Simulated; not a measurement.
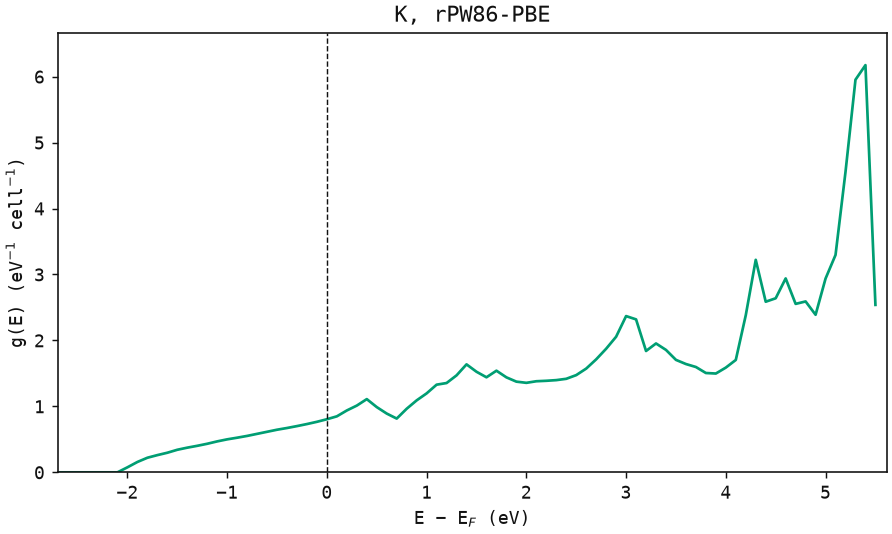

Density of states. Energies are counted from the Fermi level.

Input of the run:

```yaml
crystal:
  lattice:
    - [-2.6975585167, 2.6975585167, 2.6975585167]
    - [2.6975585167, -2.6975585167, 2.6975585167]
    - [2.6975585167, 2.6975585167, -2.6975585167]
  atoms:
    - { symbol: K, position: [0.0, 0.0, 0.0] }
hamiltonian:
  xc: { exchange: rpw86, correlation: pbe }
  pseudopotentials: { kind: nc }
  dispersion: d4
kpoints:
  mp_grid: { grid: [7, 7, 7] }
scf:
  occupations: { method: fermi_dirac, width: 0.01 }
  n_extra_bands: 6
output:
  forces: true
  stress: true
  eigenvalues: true
  dos: { projected: false, de: 0.05, nscf_kmesh: { grid: [11, 11, 11] } }
```

System: bcc K, space group Im-3m, 1 atom in the primitive cell.

Method: rPW86-PBE with D4 dispersion, NC, no spin polarisation, no spin-orbit coupling, 7×7×7 k mesh in the self-consistent step, 850 eV cutoff, Fermi-Dirac smearing of 0.01 eV.

### What is the density of states at the Fermi level?

It is a metal. The density of states at the Fermi level is about 0.82 per eV and cell (mean within 0.25 eV).

The density of states comes from the program's own step for it, whose mesh and broadening can differ from those of the self-consistent step. The potentials were made for another functional.

Time and hardware: the run behind this took 3.5 s on one thread of Arm Neoverse V2, with a peak memory of 0.31 GiB. The command was `dft run input.yaml --threads 1 --pin off --max-ram 2560MiB --backend cpu --events-out ev --progress --plain --runs-dir out`. The host was shared, so the time is rough. The program was a development build.
